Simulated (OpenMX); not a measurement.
```cif
data_structure
_symmetry_space_group_name_H-M 'P 1'
_symmetry_Int_Tables_number 1
_cell_length_a 2.7089
_cell_length_b 2.7089
_cell_length_c 28.2540
_cell_angle_alpha 90.000
_cell_angle_beta 90.000
_cell_angle_gamma 120.000
_cell_volume 179.55
loop_
_atom_site_label
_atom_site_type_symbol
_atom_site_fract_x
_atom_site_fract_y
_atom_site_fract_z
_atom_site_occupancy
Rh1 Rh 0.33333 0.66667 0.26545 1
Ir1 Ir 0.66667 0.33333 0.34363 1
Rh2 Rh 0.00000 0.00000 0.42182 1
Ir2 Ir 0.33333 0.66667 0.50000 1
Rh3 Rh 0.66667 0.33333 0.57818 1
Ir3 Ir 0.00000 0.00000 0.65637 1
Rh4 Rh 0.33333 0.66667 0.73455 1
```

Computed with Kohn-Sham DFT of a periodic cell, PBE, OpenMX 2013 PBE set in OpenMX.

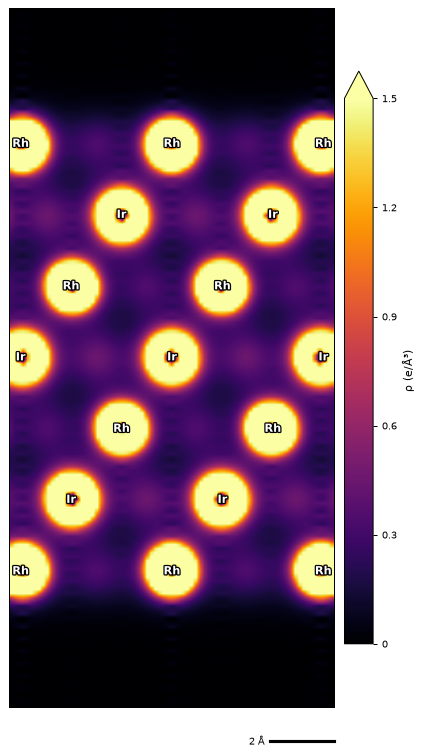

Ir$_{3}$Rh$_{4}$ (slab). Valence pseudo-density on the (110) plane of the calculation cell, a cut from vacuum to vacuum.

The density is the valence pseudo-density of a pseudopotential calculation; it isn't the true density close to the nuclei.

Describe what can be read from this map.

Answer. The plane passes through Rh and Ir nuclei.
Ir–Rh (2.71 Å): ρ is about 0.4 e/Å³ halfway.
The density dies away to nearly zero in the vacuum.

Cost: the PBE single point behind this (7 atoms in its input) needed 6.7 min of wall time on one thread of AMD EPYC 9R45 (Zen 5). Launch command: `openmx Ir3Rh4.dat -nt 1 > Ir3Rh4.std`. The host was shared, so the time is rough.
